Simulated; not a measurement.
# ε₂ of MoS₂ by PBE, r²SCAN and LDA

MoS₂ in the hexagonal space group P6₃/mmc; a = 3.169 Å and c = 12.324 Å. The same cell was run with PBE, r²SCAN and LDA on 12 × 12 × 3 k-points with the bands interpolated in between, for independent particles. The plot shows ε₂ for a field across the optic axis.

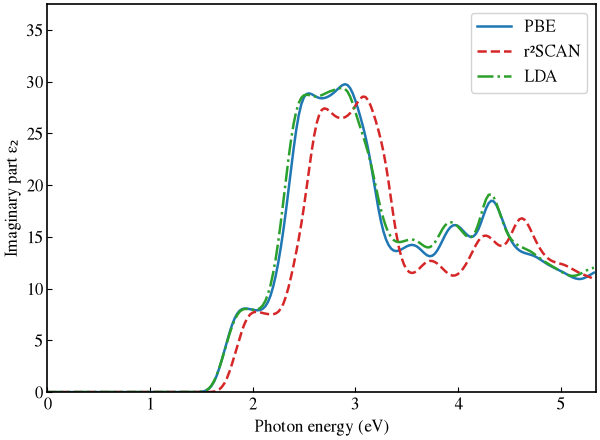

| functional | smallest vertical gap (eV) | ε∞, field across the optic axis |
| --- | --- | --- |
| PBE | 1.65 | 16.18 |
| r²SCAN | 1.76 | 15.02 |
| LDA | 1.65 | 16.49 |

r²SCAN opens the widest vertical gap, 1.76 eV, 0.11 eV more than LDA, and has the lowest ε∞. Local fields are left out. With PBE the smallest gap of all, 0.89 eV, is indirect; the weak absorption that sets in there needs phonons and is missing here. All of these functionals as a rule give too small a gap.

Unless a measurement is named, the values are calculated.

Measured cost of the runs behind these results (SCF, optical response and bands, MoS2, 6 atoms, k-mesh 8×8×2, dense mesh 12×12×3), all on 4 threads of AMD EPYC (Zen 3), shared host:

| level | cutoff | wall time |
| --- | --- | --- |
| LDA | 420 eV | 95 s |
| r2SCAN | 500 eV | 2.4 min |
| PBE | 420 eV | 84 s |
